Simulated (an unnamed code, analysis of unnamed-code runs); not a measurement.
# ScOF (P2_1/c):V_F, thermodynamic levels from a 24-atom cell

Charge states of V_F in ScOF (P2_1/c), set against the band edges. Model: a cell of 24 host atoms with 1 F taken out.

Method: place-levels on PBEsol runs: charge-transition levels and formation energies with image-charge correction and potential alignment at the atomic sites, in the unnamed code.

**1. The starting structure**

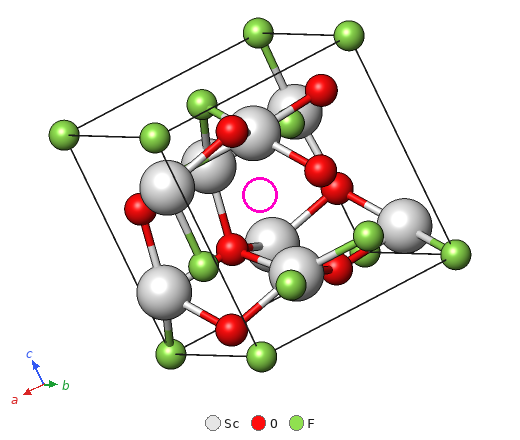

The cell as given, slightly off an axis (scandium white, oxygen red, fluorine green). A ring marks the centre wherever it is empty. Bonds to atoms that aren't drawn are left out. Some periodic images of atoms are drawn too.

The cell holds 23 atoms: 8 Sc, 8 O and 7 F. Cell: a = 7.310 Å, b = 6.664 Å, c = 7.268 Å, α = 63.1°, β = 66.0°, γ = 62.5°. It derives from ScOF (space group P2_1/c). Nearest the centre at fractional (0.522, 0.137, 0.805): Sc5 at 2.12 Å, Sc8 at 2.19 Å, Sc2 at 2.26 Å, O12 at 2.54 Å, F20 at 2.56 Å, F22 at 2.72 Å, F23 at 2.72 Å, F18 at 2.76 Å.

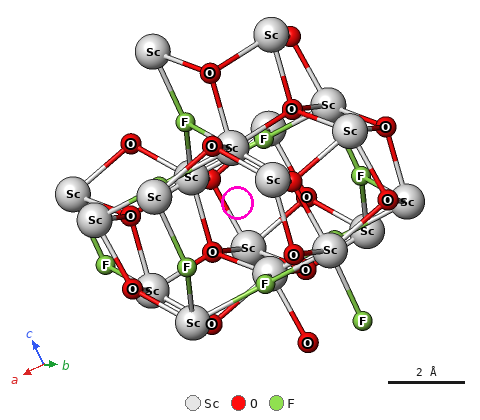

The atoms within 5 Å of the centre. A ring marks the centre wherever it is empty.

Screening for the image-charge correction: ε∞ = principal values (3.32, 3.97, 4.06), ε0 = principal values (9.11, 14.46, 15.47), from a response run on this crystal (DFPT, PBEsol) at that run's own cell.

The cell's shortest repeat is 6.7 Å.

**2. What was run first**

A transition level is the Fermi level at which two charge states cost the same, so each charge needs its own total energy, at its own relaxed structure.

Each atom starts 0.08 Å or so off its site in a random direction. Forces are taken at the zone centre alone. The cell holds 1 electron fewer than the neutral one, with a uniform background that keeps it neutral on the whole.

The sampling was tested on the host first: at the k-points planned (1x1x1 Gamma-centred) its energy lies 0.019 eV an atom from the dense-mesh value, under the bound of 0.02 eV set for this test; that bounds the host's error, not the defect's.

One state's input; the others differ in charge, spin, start and seed, and in occupations where the table says so.

qp1.relax_smeared/input.yaml reads:

```yaml
crystal:
  lattice:
    - [-0.8992495, 5.12448978, 5.13529377]
    - [4.25451339, 0.0, 5.1297129]
    - [5.15376289, 5.12448978, -0.00558087]
  atoms:
    - { symbol: Sc, position: [0.03416326, 0.2538714, 0.43785732] }
    - { symbol: Sc, position: [0.53416326, 0.7538714, 0.93785732] }
    - { symbol: Sc, position: [0.43785732, 0.77410802, 0.53416326] }
    - { symbol: Sc, position: [0.93785732, 0.27410802, 0.03416326] }
    - { symbol: Sc, position: [0.46583674, 0.2461286, 0.06214268] }
    - { symbol: Sc, position: [0.96583674, 0.7461286, 0.56214268] }
    - { symbol: Sc, position: [0.06214268, 0.72589198, 0.96583674] }
    - { symbol: Sc, position: [0.56214268, 0.22589198, 0.46583674] }
    - { symbol: O, position: [0.10722465, 0.90471889, 0.63898199] }
    - { symbol: O, position: [0.60722465, 0.40471889, 0.13898199] }
    - { symbol: O, position: [0.13898199, 0.34907447, 0.10722465] }
    - { symbol: O, position: [0.63898199, 0.84907447, 0.60722465] }
    - { symbol: O, position: [0.39277535, 0.59528111, 0.86101801] }
    - { symbol: O, position: [0.89277535, 0.09528111, 0.36101801] }
    - { symbol: O, position: [0.36101801, 0.15092553, 0.39277535] }
    - { symbol: O, position: [0.86101801, 0.65092553, 0.89277535] }
    - { symbol: F, position: [0.02179437, 0.63726555, 0.3054678] }
    - { symbol: F, position: [0.52179437, 0.13726555, 0.8054678] }
    - { symbol: F, position: [0.3054678, 0.53547227, 0.52179437] }
    - { symbol: F, position: [0.8054678, 0.03547227, 0.02179437] }
    - { symbol: F, position: [0.47820563, 0.86273445, 0.1945322] }
    - { symbol: F, position: [0.97820563, 0.36273445, 0.6945322] }
    - { symbol: F, position: [0.1945322, 0.96452773, 0.97820563] }
    - { symbol: F, position: [0.6945322, 0.46452773, 0.47820563] }
  supercell: [1, 1, 1]
  defects: [{ vacancy: 17 }]
total_charge: 1
basis:
  ecutwfc: 420
  xc_grid: 2
hamiltonian:
  xc: pbesol
kpoints:
  mp_grid: { grid: [1, 1, 1] }
scf:
  occupations: { method: fermi_dirac, width: 0.01 }
  max_iter: 60
output:
  forces: true
  charged_corrections:
    epsilon: [[3.33, 0.0, -0.09], [0.0, 4.06, 0.0], [-0.09, 0.0, 3.96]]
    static_epsilon: [[9.23, 0.0, -0.78], [0.0, 15.47, 0.0], [-0.78, 0.0, 14.34]]
relax:
  f_tol: 0.01
  max_steps: 80
  random_displacement: { amplitude: 0.08, seed: 7 }
checkpoint:
  write: "../qp1.relax_smeared.run"
  compress: false
  write_wavefunctions: true
  write_every: 100000
```

Launch:

```console
dft run input.yaml --threads 4 --pin off --max-ram 7536MiB --backend cpu --events-out ev --progress --plain --runs-dir out
```

The run of this state that the levels use, under PBEsol:

qp1.point/input.yaml reads:

```yaml
crystal:
  checkpoint: "../qp1.relax_smeared.run"
  host: checkpoint
total_charge: 1
basis:
  ecutwfc: 420
  xc_grid: 2
hamiltonian:
  xc: pbesol
kpoints:
  mp_grid: { grid: [1, 1, 1] }
scf:
  occupations: { method: fermi_dirac, width: 0.01 }
  max_iter: 60
output:
  forces: true
  eigenvalues: true
  charged_corrections:
    epsilon: [[3.33, 0.0, -0.09], [0.0, 4.06, 0.0], [-0.09, 0.0, 3.96]]
    static_epsilon: [[9.23, 0.0, -0.78], [0.0, 15.47, 0.0], [-0.78, 0.0, 14.34]]
    defect_position: [0.521794, 0.137266, 0.805468]
  eigenstates: { localisation: true }
  populations: true
  band_densities: [{ bands: [v1, v1] }, { bands: [c1, c1] }]
  write_density: true
  write_potential: true
  volumetric_format: npy
  elf: true
checkpoint:
  read: "../qp1.relax_smeared.run"
  write: "../qp1.point.run"
  compress: false
  write_wavefunctions: false
  write_every: 100000
```

Relaxations under PBEsol at the zone centre alone; times on 4 threads of Intel Xeon 6975P-C (Granite Rapids), shared host:

```tsv
charge	moment (μB)	occupations	outcome	steps	largest displacement against the far atoms (Å)	time
+1	0	fermi-dirac	converged	6	0.28	3.4 s
0	1	fermi-dirac	converged	5	0.13	6 s
```

Single points under PBEsol at the zone centre alone; times on 4 threads of Intel Xeon 6975P-C (Granite Rapids), shared host:

```tsv
charge	moment (μB)	occupations	outcome	time
+1	0	fermi-dirac	converged	0.72 s
0	1	fermi-dirac	converged	3.2 s
```

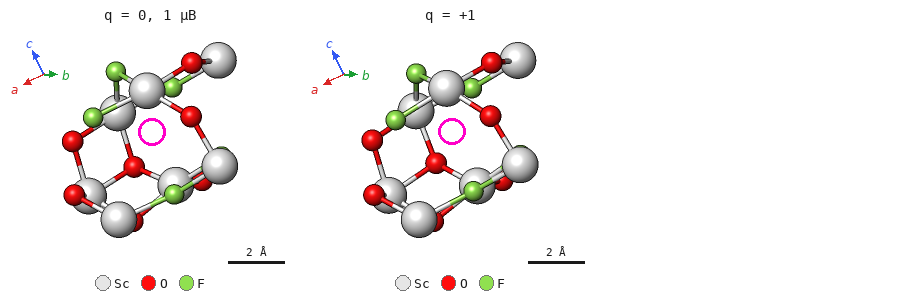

The structures near the centre after relaxation with PBEsol, by charge. A ring marks the centre wherever it is empty.

Distances (Å) from the ideal centre to the nearest atoms after relaxation with PBEsol:

```tsv
charge	moment (μB)	1.	2.	3.	4.	5.	6.
0	1	Sc 2.14	Sc 2.23	Sc 2.27	O 2.47	F 2.54	F 2.67
+1	0	Sc 2.21	Sc 2.27	O 2.27	Sc 2.38	F 2.45	F 2.62
```

**3. Placing the levels, PBEsol**

A charged cell interacts with its images and the background, and its potential has another zero than the host's. place-levels removes the first by a point-charge model, screened by the static dielectric constant since the ions have relaxed around the charge, and the second by comparing potentials at atoms far from the defect.

The host is a run of the defect-free crystal in the same cutoffs, grids and k-points, so that basis and sampling errors cancel in part in the differences. Its band edges come from a run of the primitive cell that searches the zone for them. Chemical potentials are energies per atom of F (F2 molecule), run with the same functional and cutoff.

levels.point.yaml reads:

```yaml
host:
  run: host.point.run
  levels_from: { run: edges.point.run }
states: [qp1.point.run, q0_M1.point.run]
geometry_from:
  qp1.point.run: qp1.relax_smeared.run
  q0_M1.point.run: q0_M1.relax_smeared.run
  host.point.run: host.relax.run
chemical_potentials:
  F:
    energy: -797.642924
    dataset: <sha256 of the dataset>
epsilon:
  - [3.33, 0.0, -0.09]
  - [0.0, 4.06, 0.0]
  - [-0.09, 0.0, 3.96]
static_epsilon:
  - [9.23, 0.0, -0.78]
  - [0.0, 15.47, 0.0]
  - [-0.78, 0.0, 14.34]
vertical:
  - { from: qp1.point.run, to: qp1.point_neutral.run }
```

Launch:

```console
dft place-levels levels.point.yaml -- --threads 4 --pin off --max-ram 7536MiB
```

Output:

```text
[... repeated set-up lines and file paths are left out, and long positions are rounded to six places ...]
(+1/0) 3.562 eV above the valence edge, 1.013 eV under the conduction edge
formation energy of charge +1: +2.559 eV with the Fermi level at the valence edge
formation energy of charge 0: +6.122 eV with the Fermi level at the valence edge
vertical +1 to 0: no energy, since no alignment is typed
  the change from vertical[0].from (qp1.point.run) to vertical[0].to (qp1.point_neutral.run): by its potential at epsilon [[3.33, 0, -0.09], [0, 4.06, 0], [-0.09, 0, 3.96]] it stands at 0.532 0.144 0.806, with an rms radius of about 1.4 Å (0.6 0.8 1.0 Å [...]
  edges by pbesol of host.levels_from (edges.point.run), its mesh sampled to repeats of 30.75 Å (the valence edge +0.090 eV and the conduction edge -0.098 eV from those of the host's own run), gap 4.575 eV; the host is sampled to repeats of 6.66 Å
  the defect's cells are sampled to repeats of 6.66 Å, like sampling
  charge +1: -27036.9008 eV with its correction of -0.121 eV, at epsilon [[9.23, 0, -0.78], [0, 15.47, 0], [-0.78, 0, 14.34]], aligned at sites: -0.3731 eV, mean over 10 atomic sites at or beyond 3.33 Å from the host's site at [0.5411, 0.1360, 0.8017] by the [...]
  charge 0: +0.000 eV for its dipole among its images, +0.002 omitted
  of states[0] (qp1.point.run): its only k-point is the zone centre, where a defect's energies can be off by tenths of an eV or more: see "From the zone centre to a mesh" in the quickstart; [...]
  of states[1] (q0_M1.point.run): its only k-point is the zone centre, where a defect's energies can be off by tenths of an eV or more: see "From the zone centre to a mesh" in the quickstart; [...]
  of vertical[0].from (qp1.point.run): its only k-point is the zone centre, where a defect's energies can be off by tenths of an eV or more: see "From the zone centre to a mesh" in the quickstart
  of vertical[0].to (qp1.point_neutral.run): its only k-point is the zone centre, where a defect's energies can be off by tenths of an eV or more: see "From the zone centre to a mesh" in the quickstart; stability_check_not_made
```

Wall time 0.12 s (4 threads of Intel Xeon 6975P-C (Granite Rapids), shared host).

Levels between the charges placed, in eV above the valence top:

```tsv
	gap (eV)	(+1/0)
PBEsol	4.58	3.56
```

Corrections by state:

```tsv
charge	moment (μB)	image terms and alignment (eV)	band filling (eV)	ε used	over the lowest of its charge, as the program ranks them, band filling apart (eV)
+1	0.0	-0.121	-	principal values (9.11, 14.46, 15.47)	0.000
0	1.0	0.000	-	-	0.000
```

The charged structures listed were also run neutral, and place-levels reads from each pair, by the potential or the spins, how wide the charge is by which they differ; that can be the carrier of either run.

```tsv
charge	rms radius (Å)	spread where it is widest against the cell (Å)	wide from (Å)	reading
+1	1.4	1.01	1.09	narrow
```

The neutral runs of these pairs need not share the spin of the lowest neutral state, and very wide values only mean spread over the cell.

From the program's caveats on the states, each cut to its opening words:

- charge +1, 0 (1 μB): its only k-point is the zone centre, where a defect's energies can be off by tenths of an eV or more
- charge +1: its alignment with the host at atomic sites is doubtful: the mean over the far sites moves by -0.1418 eV from their farther parts to their nearer, more than [...]
- charge 0 (1 μB): its displacements don't fall off away from the defect: farther atoms stand 0.016 Å off the host's places
- charge 0 (1 μB): flagged: stability check not made

Chemical potentials of the elements' reference phases, run alike. Formation energy by charge state (elemental references; gap 4.58 eV):

```tsv
charge	at valence top (eV)	at conduction bottom (eV)	correction included (eV)
+1	2.56	7.13	-0.12
0	6.12	6.12	0.00
```

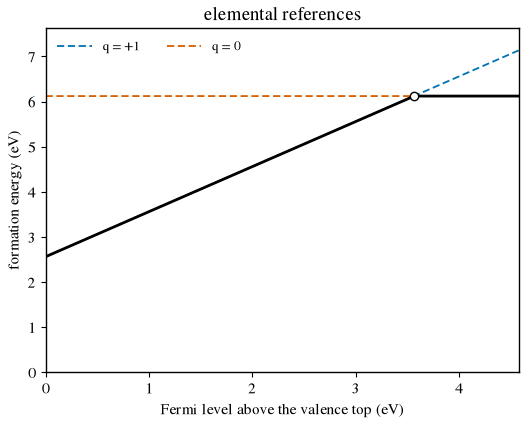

Formation energy against Fermi level; the thick line follows the lowest charge state and circles mark the transition levels.

**4. Results**

| Property | Result |
| --- | --- |
| gap of the host | 4.58 eV (PBEsol) |
| level (plus 1/0) | 3.56 eV above the valence top |
| lowest of the charges placed, just above the valence top (0.02 eV) | +1 |
| lowest of the charges placed, just below the conduction bottom (0.02 eV) | 0 |
| lowest formation energy at mid-gap of the charges run, elemental references | 4.85 eV |

Of the charges placed (0 and +1), the lowest changes at 3.56 eV (+1/0) above the valence top, in a gap of 4.58 eV. Charges above +1 and below 0 were not placed, so these runs say nothing of levels that involve them. States placed: +1 at 0 μB; 0 at 1 μB. Other spin states or structures, where not listed, weren't placed. The program doubts the alignment of potentials for at least one state, a sign that the cell is small. What this leaves open: sampling at the zone centre alone can move energies of charged and open-shell states by tenths of an eV or more in cells of this size; the images are only 6.7 Å apart; PBEsol makes the gap too small and tends to spread out bound carriers; where a gas molecule sets a chemical potential or the host's formation energy, its binding is uncorrected.

[Logs are printed without paths, hosts, clocks, repeated set-up lines and the standing remarks that a program may print on its own settings, such as how far it seeks lower states.]

[Hosts, paths, dates, database ids (printed as entryN), source tags and the programs' standing remarks are cut or masked in the printed files.]

[Where a table of states has a column of steps, it counts the stored structures, which are thinned; the runs took as many ionic steps or more.]

[A defect's name tells the site on which it was built; relaxed atoms can leave that site.]

[For some hosts the program warned that the k-mesh of the response run may be too coarse for force constants and the static dielectric constant; such warnings are not shown here.]
